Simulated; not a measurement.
## Charge state −1 of Al_Si in Si (Fd-3m)

How does the lattice of Si (Fd-3m) respond to Al_Si at charge −1, and which states lie at the filling edge? The model is a cell of 64 host atoms with 1 Si taken out and 1 Al put in.

Method: plane-wave PAW DFT, PBE; relaxation and single points of a defect supercell at fixed charge in a uniform background.

### Step 1. The structure

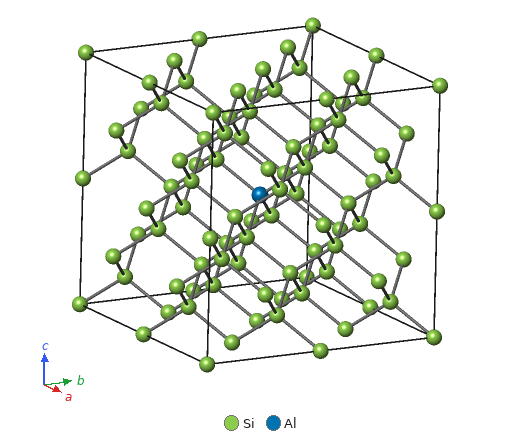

Start, viewed slightly off an axis; silicon green, aluminium blue. Bonds to atoms that aren't drawn are left out. Some periodic images of atoms are drawn too.

The cell holds 64 atoms: 63 Si and 1 Al. Cell: a = 10.939 Å, b = 10.939 Å, c = 10.939 Å, α = 90.0°, β = 90.0°, γ = 90.0°. It derives from Si (space group Fd-3m). Nearest the centre at fractional (0.500, 0.500, 0.500): Al57 at 0.00 Å, Si23 at 2.37 Å, Si38 at 2.37 Å, Si16 at 2.37 Å, Si61 at 2.37 Å, Si60 at 3.87 Å, Si19 at 3.87 Å, Si12 at 3.87 Å. The cell carries charge −1.

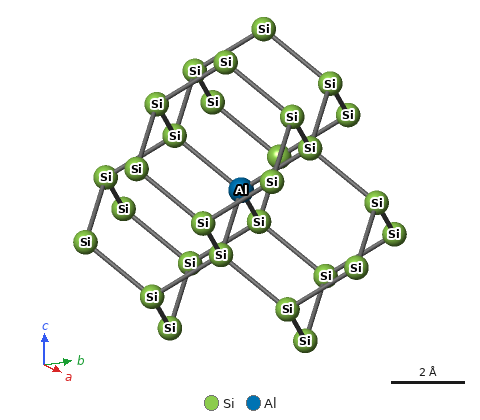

The atoms within 5 Å of the centre.

Structure file:

```xyz
64
Lattice="10.9391 0.0000 0.0000 0.0000 10.9391 0.0000 0.0000 0.0000 10.9391" Properties=species:S:1:pos:R:3 pbc="T T T"
Si    0.0000    0.0000    0.0000
Si    0.0000    2.7348    2.7348
Si    2.7348    0.0000    2.7348
Si    2.7348    2.7348    0.0000
Si    1.3674    1.3674    1.3674
Si    1.3674    4.1022    4.1022
Si    4.1022    1.3674    4.1022
Si    4.1022    4.1022    1.3674
Si    0.0000    0.0000    5.4695
Si    0.0000    2.7348    8.2043
Si    2.7348    0.0000    8.2043
Si    2.7348    2.7348    5.4695
Si    1.3674    1.3674    6.8369
Si    1.3674    4.1022    9.5717
Si    4.1022    1.3674    9.5717
Si    4.1022    4.1022    6.8369
Si    0.0000    5.4695    0.0000
Si    0.0000    8.2043    2.7348
Si    2.7348    5.4695    2.7348
Si    2.7348    8.2043    0.0000
Si    1.3674    6.8369    1.3674
Si    1.3674    9.5717    4.1022
Si    4.1022    6.8369    4.1022
Si    4.1022    9.5717    1.3674
Si    0.0000    5.4695    5.4695
Si    0.0000    8.2043    8.2043
Si    2.7348    5.4695    8.2043
Si    2.7348    8.2043    5.4695
Si    1.3674    6.8369    6.8369
Si    1.3674    9.5717    9.5717
Si    4.1022    6.8369    9.5717
Si    4.1022    9.5717    6.8369
Si    5.4695    0.0000    0.0000
Si    5.4695    2.7348    2.7348
Si    8.2043    0.0000    2.7348
Si    8.2043    2.7348    0.0000
Si    6.8369    1.3674    1.3674
Si    6.8369    4.1022    4.1022
Si    9.5717    1.3674    4.1022
Si    9.5717    4.1022    1.3674
Si    5.4695    0.0000    5.4695
Si    5.4695    2.7348    8.2043
Si    8.2043    0.0000    8.2043
Si    8.2043    2.7348    5.4695
Si    6.8369    1.3674    6.8369
Si    6.8369    4.1022    9.5717
Si    9.5717    1.3674    9.5717
Si    9.5717    4.1022    6.8369
Si    5.4695    5.4695    0.0000
Si    5.4695    8.2043    2.7348
Si    8.2043    5.4695    2.7348
Si    8.2043    8.2043    0.0000
Si    6.8369    6.8369    1.3674
Si    6.8369    9.5717    4.1022
Si    9.5717    6.8369    4.1022
Si    9.5717    9.5717    1.3674
Al    5.4695    5.4695    5.4695
Si    5.4695    8.2043    8.2043
Si    8.2043    5.4695    8.2043
Si    8.2043    8.2043    5.4695
Si    6.8369    6.8369    6.8369
Si    6.8369    9.5717    9.5717
Si    9.5717    6.8369    9.5717
Si    9.5717    9.5717    6.8369
```

The host's dielectric constants go in as inputs: 12.98 for the electrons alone, 12.98 with the ions, from a response run on this crystal (DFPT, PBE) at that run's own cell.

The cell's shortest repeat is 10.9 Å.

### Step 2. Geometry, PBE

Random displacements of about 0.03 Å break the site symmetry at the start, so that the relaxation can reach a distorted minimum if there is one. Forces are taken at the zone centre alone. The cell holds 1 electron more than the neutral one, with a uniform background that keeps it neutral on the whole.

qm1.relax_smeared/input.yaml reads:

```yaml
crystal:
  lattice:
    - [5.46954298, 0.0, 0.0]
    - [0.0, 5.46954298, 0.0]
    - [0.0, 0.0, 5.46954298]
  atoms:
    - { symbol: Si, position: [0.0, 0.0, 0.0] }
    - { symbol: Si, position: [0.0, 0.5, 0.5] }
    - { symbol: Si, position: [0.5, 0.0, 0.5] }
    - { symbol: Si, position: [0.5, 0.5, 0.0] }
    - { symbol: Si, position: [0.25, 0.25, 0.25] }
    - { symbol: Si, position: [0.25, 0.75, 0.75] }
    - { symbol: Si, position: [0.75, 0.25, 0.75] }
    - { symbol: Si, position: [0.75, 0.75, 0.25] }
  supercell: [2, 2, 2]
  defects: [{ substitution: { at: 56, symbol: Al } }]
total_charge: -1
basis:
  ecutwfc: 420
  xc_grid: 2
hamiltonian:
  xc: pbe
  pseudopotentials: { kind: paw, paw: { folder: soft_1 } }
kpoints:
  mp_grid: { grid: [1, 1, 1] }
scf:
  occupations: { method: fermi_dirac, width: 0.01 }
  max_iter: 100
output:
  forces: true
  charged_corrections: { epsilon: 12.98, static_epsilon: 12.98 }
relax:
  f_tol: 0.008
  max_steps: 80
  random_displacement: { amplitude: 0.03, seed: 5 }
checkpoint:
  write: "../qm1.relax_smeared.run"
  compress: false
  write_wavefunctions: true
  write_every: 100000
```

Started as:

```sh
> dft run input.yaml --threads 4 --pin off --max-ram 7536MiB --backend cpu --events-out ev --progress --plain --runs-dir out
```

Numbers of over 12 decimals in the logs are rounded to 6 here.

Output:

```text
[... repeated set-up lines and file paths are left out, and long positions are rounded to six places ...]
Engine: dft, aarch64-unknown-linux-gnu
Pseudopotentials: kind: paw
Pseudopotential: Si, paw, valence charge 4, recommended cutoff 420 eV (normal), soft_1/Si.paw
Pseudopotential: Al, paw, valence charge 3, recommended cutoff 420 eV (normal), soft_1/Al.paw
Functional definition: PBE
  parameter kappa = 0.804
  parameter beta = 0.066725
  exchange = pbe_x(kappa = kappa, mu = beta*pi^2/3)
  correlation = pbe_c(beta = beta)
Crystal: 64 atoms, lattice volume = 1309.010 Å³
Basis set: ecut = 420 eV, 25677 PW (Γ), exchange–correlation on 150×150×150 points (8 copies of the dense FFT grid, shifted against one another)
Bands: 192, of which v1, the nominal top of the filled ones, is band 128 counted from 1 (127 counted from 0)
Symmetry: 1 space group operations
k-points: 1
Non-local potential: Si, projectors of the file, l = 0: 2, l = 1: 2, l = 2: 1
Non-local potential: Al, projectors of the file, l = 0: 2, l = 1: 2, l = 2: 1
PAW form: soft (Blöchl's): semilocal exchange-correlation on the pseudo side does not see the compensation charge
PAW one-centre angular grid: Si, 110 points (default); XC on 64 Gauss nodes
PAW one-centre angular grid: Al, 110 points (default); XC on 64 Gauss nodes
Initial density: superposition of atomic densities (chi_scale 0.1, normalization cell, long waves kept (reshape's long-wave potential 0.05 eV rms))
Initial wavefunctions: pseudopotential atomic-orbital guess
Functional: x = pbe(κ = 0.804, μ = 0.219515), c = pbe(β = 0.066725)
SCF iter   1: F=—  HF=-40586.102411 eV  |F-HF|=—  |Δ(HF+E_count)|=         —  Δρ=4.73e-2  dr2=2.92e1  ethr=3.10e-3  ⟨swp⟩=7.0  Hψ=959  notcnv=0  defer=24
preconditioner: auto → Resta (q_TF=auto, 2.079 Å⁻¹)  ε∞=5.2  [insulator: Δε(μ)=0.897 eV  Ē_g=8.021 eV  σ=0.010 eV  W_gap=1.00  n_scr=202 (ndim 8)  ℏωp=16.4 eV  f_vac=0.000  D(μ)=0.00/eV (n_scr^D=0)  ε∞_Penn≈5.2]
SCF iter   2: F=—  HF=-40581.498533 eV  |F-HF|=—  |Δ(HF+E_count)|=    4.60e0  Δρ=2.75e-2  dr2=9.82e0  ethr=3.10e-3  ⟨swp⟩=2.0  Hψ=224  notcnv=0  defer=51
SCF iter   3: F=—  HF=-40579.385271 eV  |F-HF|=—  |Δ(HF+E_count)|=    2.11e0  Δρ=2.46e-3  dr2=1.17e-1  ethr=3.10e-3  ⟨swp⟩=3.0  Hψ=268  notcnv=0  defer=51
SCF iter   4: F=—  HF=-40579.475345 eV  |F-HF|=—  |Δ(HF+E_count)|=   9.01e-2  Δρ=1.13e-3  dr2=1.94e-2  ethr=4.56e-5  ⟨swp⟩=4.0  Hψ=304  notcnv=0  defer=58
SCF iter   5: F=—  HF=-40579.502884 eV  |F-HF|=—  |Δ(HF+E_count)|=   2.75e-2  Δρ=1.48e-4  dr2=1.28e-3  ethr=7.57e-6  ⟨swp⟩=3.0  Hψ=252  notcnv=0  defer=58
SCF iter   6: F=—  HF=-40579.502591 eV  |F-HF|=—  |Δ(HF+E_count)|=   2.93e-4  Δρ=3.55e-5  dr2=2.53e-5  ethr=4.99e-7  ⟨swp⟩=2.0  Hψ=279  notcnv=0  defer=58
SCF iter   7: F=—  HF=-40579.502627 eV  |F-HF|=—  |Δ(HF+E_count)|=   3.61e-5  Δρ=1.06e-5  dr2=1.94e-6  ethr=6.25e-10  ⟨swp⟩=6.0  Hψ=645  notcnv=0
SCF iter   8: F=-40579.502629 eV  HF=-40579.502629 eV  |F-HF|=2.79e-8  |Δ(HF+E_count)|=   2.17e-6  Δρ=1.53e-6  dr2=7.87e-8  ethr=6.25e-10  ⟨swp⟩=4.0  Hψ=523  notcnv=0
SCF 1 converged in 8 iterations: F = -40579.502629 eV  dr2 = 7.87e-8
  greatest PAW one-centre occupation: 0.624 electrons in one spin orbital (limit 2), on the Si atom at site 15 (counted from 0), in its partial waves of l = 0
relax step   1: F+E_penalty+E_count = -40579.50262890 eV  Δ(F+E_penalty+E_count) = +0.000e0 eV  max|allowed force component| = 6.899e-1 eV/Å  Δτ_max = 0.0000 Å  (8 SCF iters, dr2 threshold 1.60e-6 eV, accepted)
[... the SCF cycles and remarks between the steps are left out from here to the last step ...]
relax step   2: F+E_penalty+E_count = -40579.96084207 eV  Δ(F+E_penalty+E_count) = -4.582e-1 eV  max|allowed force component| = 1.881e-1 eV/Å  Δτ_max = 0.0685 Å  (5 SCF iters, dr2 threshold 2.97e-5 eV, accepted)
relax step   3: F+E_penalty+E_count = -40579.98888592 eV  Δ(F+E_penalty+E_count) = -2.804e-2 eV  max|allowed force component| = 7.413e-3 eV/Å  Δτ_max = 0.0177 Å  (5 SCF iters, dr2 threshold 2.21e-6 eV, accepted)
iter 1 solved again at ethr=1.40e-10 eV; its pass at ethr=3.10e-3 eV (dr2=3.60e-7 eV) is discarded
SCF iter   1: F=—  HF=-40579.988911 eV  |F-HF|=—  |Δ(HF+E_count)|=         —  Δρ=4.03e-6  dr2=3.66e-7  ethr=1.40e-10  ⟨swp⟩=1.0  Hψ=534  notcnv=0  defer=58
SCF iter   2: F=—  HF=-40579.988886 eV  |F-HF|=—  |Δ(HF+E_count)|=   2.53e-5  Δρ=2.47e-6  dr2=1.10e-7  ethr=1.40e-10  ⟨swp⟩=2.0  Hψ=262  notcnv=0  defer=58
SCF iter   3: F=-40579.988886 eV  HF=-40579.988886 eV  |F-HF|=2.18e-8  |Δ(HF+E_count)|=   8.03e-8  Δρ=1.05e-6  dr2=2.44e-8  ethr=2.50e-11  ⟨swp⟩=4.0  Hψ=514  notcnv=0
SCF 4 converged in 3 iterations: F = -40579.988886 eV  dr2 = 2.44e-8
relax step   4: F+E_penalty+E_count = -40579.98888604 eV  Δ(F+E_penalty+E_count) = -1.213e-7 eV  max|allowed force component| = 7.424e-3 eV/Å  Δτ_max = 0.0000 Å  (3 SCF iters, accepted)
NSCF: frozen V_eff on 1 k-points
the band table was solved once a step of the walk had ended and its energy, with any forces and stress, was formed, with the checks that follow a solve (1210 applications of the Hamiltonian). They found nothing against the state; [...]
SCF converged after 3 iterations
Free energy (F): -40579.988886 eV
Harris-Foulkes:  -40579.988886 eV  (|F-HF|=2.18e-8)
Internal energy: -40579.988886 eV  (E = F + TS)
E sigma→0 (E₀):  -40579.988886 eV
Fermi energy:    6.431081 eV
--- Per-component energies (eV) ---
  E_band       = 275.227534
  E_kinetic    = 2598.781808
  E_local      = -1622.391584  (includes V_loc(G=0)·N_el)
  E_nonlocal   = 1443.416340
  E_hartree    = 500.794262
  E_xc         = -3594.057082
  E_vxc        = -3037.201847  (∫ρ·V_xc dr)
  E_paw        = -32703.436138  (= ΣΔE_a)
  E_vpaw       = -108.968145  (= ΣTr[D̂ρ^β])
  E_aug_tail   = 0.002338  (compensation charges beyond the density's cutoff)
  E_ewald      = -7203.098831
  E_smearing   = -0.000000  (= −TS)
  E_closure    = -0.000000  (closes the sum)
  E_deformation_potential = -12.287942  (in the stress; not in F)
  Σ components = -40579.988886   (vs F -40579.988886, Δ=0.00e0)
--- Forces (eV/Å), atoms counted from 1 ---
  atom   1  Si     0.00173947     0.00057132     0.00064565
  atom   2  Si    -0.00212988    -0.00339737    -0.00359692
  [... 9 atoms left out ...]
  atom  12  Si    -0.00134353     0.00165505     0.00065468
  [... 3 atoms left out ...]
  atom  16  Si    -0.00139737     0.00093508    -0.00054529
  [... 2 atoms left out ...]
  atom  19  Si     0.00153477    -0.00152568     0.00264290
  [... 3 atoms left out ...]
  atom  23  Si    -0.00053221     0.00438356     0.00258794
  [... 4 atoms left out ...]
  atom  28  Si    -0.00217904    -0.00012641    -0.00140247
  [... 9 atoms left out ...]
  atom  38  Si     0.00170089     0.00392386    -0.00209579
  [... 3 atoms left out ...]
  atom  42  Si     0.00016761     0.00032198    -0.00180869
  [... 1 atom left out ...]
  atom  44  Si    -0.00328544     0.00432639     0.00218238
  [... 12 atoms left out ...]
  atom  57  Al    -0.00322166     0.00029935     0.00101666
  [... 3 atoms left out ...]
  atom  61  Si     0.00178459    -0.00023903     0.00039855
  [... 3 atoms left out ...]
  max |Σ_I F_I| component: 3.57e-6 eV/Å
--- Charged-cell corrections in eV (Makov–Payne, q = -1.000 e, ε = 12.980) ---
  F (periodic)     = -40579.988886  (uncorrected; the corrections below are reported, never added to it)
  E_corr1          = +0.143870  (monopole, q²α_M/2εL)
  F Makov-Payne    = -40579.845016  (F + E_corr1; no measured alignment; for a localised charge, not one spread in a band: unchecked)
  no potential alignment in this run, which stands beside a crystal: run the host's input off dft write-host-input, and read the two finished runs by dft place-levels (neither reads a slab, a wire or a sheet, whose cell leaves a vacuum)
--- Band table (eV) ---
  k-point 0: bands = ["-5.8042", "-4.7841", "-4.7840", "-4.7519", [... 184 left out ...] "10.7203", "10.7204", "10.7398", "10.7399"]
--- Relaxed structure (4 steps of the walk, 4 accepted, 0 SCFs on fresh bases) ---
  F+E_penalty+E_count = -40579.98888604 eV   max|allowed force component| = 7.424e-3 eV/Å
  atoms:
    - { symbol: Si, position: [0.000157, -1.3916318599999534e-5, -0.000249] }
    - { symbol: Si, position: [0.000141, 0.250315, 0.249992] }
    [... 9 atoms left out ...]
    - { symbol: Si, position: [0.249415, 0.249224, 0.501259] }
    [... 3 atoms left out ...]
    - { symbol: Si, position: [0.372261, 0.372233, 0.627606] }
    [... 2 atoms left out ...]
    - { symbol: Si, position: [0.249181, 0.501618, 0.248828] }
    [... 3 atoms left out ...]
    - { symbol: Si, position: [0.372316, 0.627706, 0.371785] }
    [... 4 atoms left out ...]
    - { symbol: Si, position: [0.249437, 0.750748, 0.498121] }
    [... 9 atoms left out ...]
    - { symbol: Si, position: [0.628020, 0.372007, 0.371909] }
    [... 3 atoms left out ...]
    - { symbol: Si, position: [0.498461, 0.249201, 0.750568] }
    [... 1 atom left out ...]
    - { symbol: Si, position: [0.751035, 0.249086, 0.498152] }
    [... 12 atoms left out ...]
    - { symbol: Al, position: [0.500211, 0.499941, 0.499692] }
    [... 3 atoms left out ...]
    - { symbol: Si, position: [0.627836, 0.628012, 0.627521] }
    [... 3 atoms left out ...]
```

Elapsed: 19 s, on 4 threads of Arm Neoverse V2, shared host; peak memory 1.1 GiB.

Relaxation path:

| step | energy less that of the first step (eV) | largest force component (eV/Å) |
| --- | --- | --- |
| 1 | 0.0000 | 0.6899 |
| 2 | -0.4582 | 0.1881 |
| 3 | -0.4863 | 0.0074 |
| 4 | -0.4863 | 0.0074 |

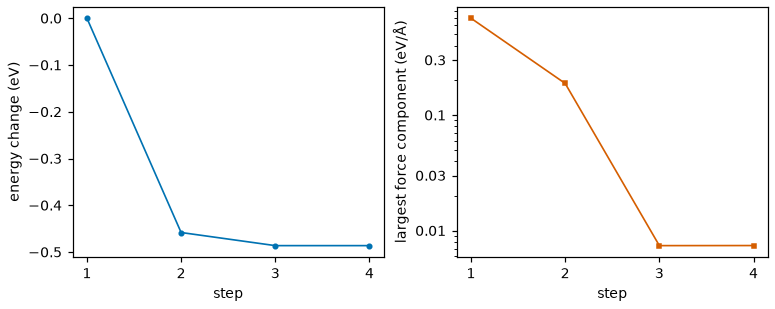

Energy and largest force along the relaxation.

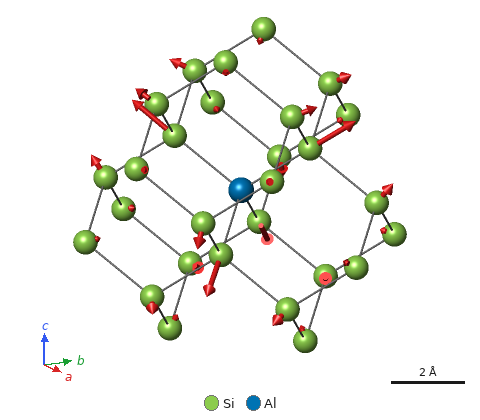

Displacements in the relaxation from the typed sites near the centre, exaggerated, the mean shift taken out; the longest in the cell stands for 0.06 Å.

The atoms that moved most (Å, from the sites as typed, ahead of the random displacement, the mean shift of all atoms taken out):

| atom | dx | dy | dz | length |
| --- | --- | --- | --- | --- |
| Si38 | 0.032 | -0.033 | -0.031 | 0.055 |
| Si61 | 0.030 | 0.033 | 0.031 | 0.054 |
| Si16 | -0.031 | -0.031 | 0.032 | 0.054 |
| Si23 | -0.030 | 0.029 | -0.032 | 0.053 |
| Si44 | 0.010 | -0.010 | -0.017 | 0.022 |
| Si19 | -0.010 | 0.017 | -0.010 | 0.022 |
| Si42 | -0.018 | -0.009 | 0.009 | 0.022 |
| Si50 | -0.017 | 0.010 | -0.008 | 0.022 |

The largest force component ends at 0.0074 eV/Å, within the tolerance of 0.008 eV/Å. The energy fell by 0.49 eV, counted from the randomly displaced start.

Neighbours of Al57 at the end:

| atom | distance (Å) |
| --- | --- |
| Si61 | 2.422 |
| Si38 | 2.422 |
| Si23 | 2.422 |
| Si16 | 2.423 |
| Si59 | 3.877 |
| Si51 | 3.878 |
| Si34 | 3.879 |
| Si12 | 3.879 |
| Si28 | 3.880 |
| Si42 | 3.880 |
| Si60 | 3.880 |
| Si44 | 3.881 |
| Si50 | 3.881 |
| Si58 | 3.882 |
| Si27 | 3.882 |
| Si19 | 3.882 |

(Continued in part 2 of 2.)

[Logs are printed without paths, hosts, clocks, repeated set-up lines and the standing remarks that a program may print on its own settings, such as how far it seeks lower states.]

[Hosts, paths, dates, database ids (printed as entryN), source tags and the programs' standing remarks are cut or masked in the printed files.]

[A defect's name tells the site on which it was built; relaxed atoms can leave that site.]

[For some hosts the program warned that the k-mesh of the response run may be too coarse for force constants and the static dielectric constant; such warnings are not shown here.]
